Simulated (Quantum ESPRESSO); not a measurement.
# Bands of ZrS₂ along high-symmetry lines

ZrS₂ (space group P3̄m1, No. 164), a = 3.691 Å and c = 6.041 Å. These bands were calculated in Quantum ESPRESSO with the PBE functional (a plane-wave cutoff of 789 eV). Dots are the computed points. Zero is the top of the valence band.

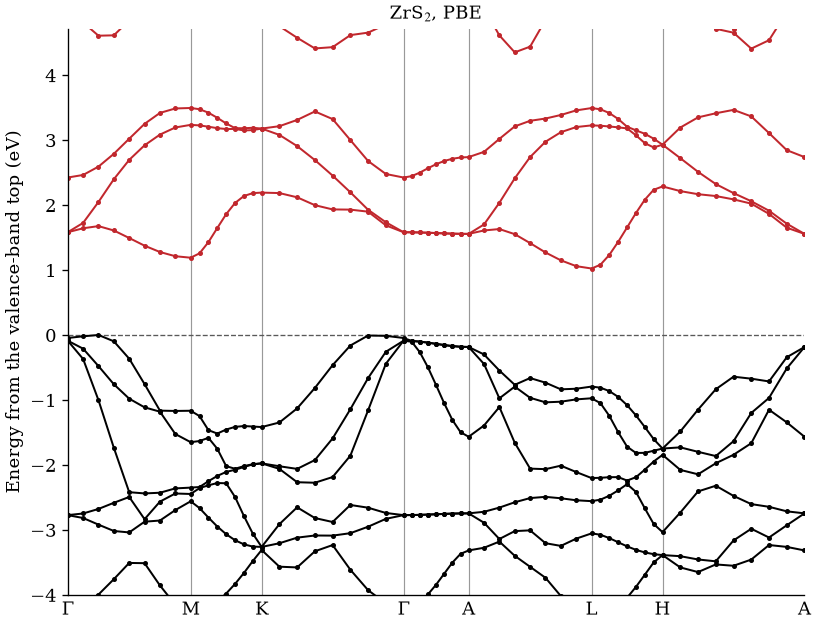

On the lines shown, the highest filled state is between Γ and M (about 25 % of the way from Γ), the lowest empty one at L. The gap between them is 1.02 eV and indirect; the smallest vertical gap is 1.63 eV, at Γ. Another maximum, between Γ and K (about 25 % of the way from Γ), lies only 8 meV lower. Gaps from PBE tend to fall short of measured ones, often by a third or more.

| point | highest filled (eV) | lowest empty (eV) | difference (eV) |
| --- | --- | --- | --- |
| Γ | −0.05 | 1.58 | 1.63 |
| M | −1.17 | 1.19 | 2.36 |
| K | −1.42 | 2.19 | 3.61 |
| A | −0.18 | 1.56 | 1.74 |
| L | −0.79 | 1.02 | 1.82 |
| H | −1.75 | 2.29 | 4.04 |

Measured cost of this study's runs, whether or not they are used above (Quantum ESPRESSO's pw.x, PBE, ZrS2, 3 atoms, cutoff 58 Ry), all on 4 MPI ranks of Arm Neoverse V1, shared host:

| run | k-mesh | wall time |
| --- | --- | --- |
| SCF | 6×6×4 | 9.1 s |
| bands at fixed density | – | 8.3 s |

Each time is that of one step. Some steps read the files of earlier runs, which need not all be listed here.

[This study's Quantum ESPRESSO runs used version 7.5.]
